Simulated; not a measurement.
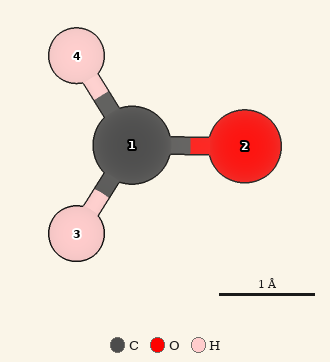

*The input geometry (ball-and-stick view, seen at a tilt; atoms are numbered from 1 in the order of the input).*

Bond lengths as drawn: C–H 1.11 Å and C–O 1.20 Å.

**Single-point calculation of CH₂O**

System: CH₂O.
Method: RKS HSE06 (plane-wave form)-D4/def2-TZVPPD.

The geometry comes from this level: PBE0-D4/def2-TZVP.

Input
```yaml
crystal:
  periodic: [false, false, false]
  atoms:
    - {symbol: C, position_ang: [0.010808, 0.034356, -1.678158]}
    - {symbol: O, position_ang: [-0.772651, 0.598354, -0.973172]}
    - {symbol: H, position_ang: [-0.011598, 0.136822, -2.781949]}
    - {symbol: H, position_ang: [0.803915, -0.622918, -1.267943]}
basis:
  gaussian: {orbitals: "def2-TZVPPD.json"}
hamiltonian: {xc: hse06, dispersion: d4}
```

Launch command:
```bash
dft run in.yaml --threads 4 --pin off --events-out ev --progress --plain --max-ram 9574MiB
```

The program's output
```
Functional definition: HSE06
  name "HSE06"
  cite "Heyd, Scuseria & Ernzerhof, J. Chem. Phys. 118, 8207 (2003) doi:10.1063/1.1564060"
  cite "Krukau, Vydrov, Izmaylov & Scuseria, J. Chem. Phys. 125, 224106 (2006) doi:10.1063/1.2404663"
  cite "Heyd & Scuseria, J. Chem. Phys. 120, 7274 (2004) doi:10.1063/1.1668634"
  cite "Ernzerhof & Perdew, J. Chem. Phys. 109, 3313 (1998) doi:10.1063/1.476928"
  cite "Perdew, Burke & Ernzerhof, Phys. Rev. Lett. 77, 3865 (1996) doi:10.1103/PhysRevLett.77.3865"
  parent pbe
  parameter a = 0.25
  parameter omega = 0.11/bohr
  # The whole range is PBE's own exchange, as in plane waves. The composition of these papers is wPBEh.
  exchange = pbe_x - a*pbe_x_sr(omega) + a*exact_x_sr(omega)
  correlation = pbe_c
476 factors; their error is unknown
48 factors; integrals over basis functions are off by at most 1.1e-5 eV
mean field evaluation 1: about -3110.4410 eV, gradient 4.0e1 eV
mean field evaluation 2: about -3103.8576 eV, gradient 7.2e1 eV
mean field evaluation 4: about -3113.3643 eV, gradient 2.3e0 eV
mean field evaluation 8: about -3113.3774 eV, gradient 5.2e-2 eV
mean field -3113.37744203 eV, -114.4145106715 hartree, gradient 3.1e-5 eV, S^2 0.000000; 0 other end points of the search recorded, 0 dependent functions left out
reference -3113.37748122 eV, -114.4145121116 hartree; 8, 8 occupied and 103, 103 virtual orbitals, 476 factors
Total energy: -3113.39529705 eV, -114.4151668315 hartree
```

Summary

```csv
quantity,value
outcome,converged
total energy,−3113.3953 eV
mean-field energy,−3113.3775 eV
dispersion energy,−0.0178 eV
SCF solution under orbital rotations,stable
hardware,"4 threads of Arm Neoverse V1, 23 GiB of memory available, shared host"
peak memory,0.47 GiB
```

Cost: the run behind this (4 atoms in its input) took 0.5 s (wall time) on 4 threads of Arm Neoverse V1. The machine was shared with other jobs. The program was a development build.
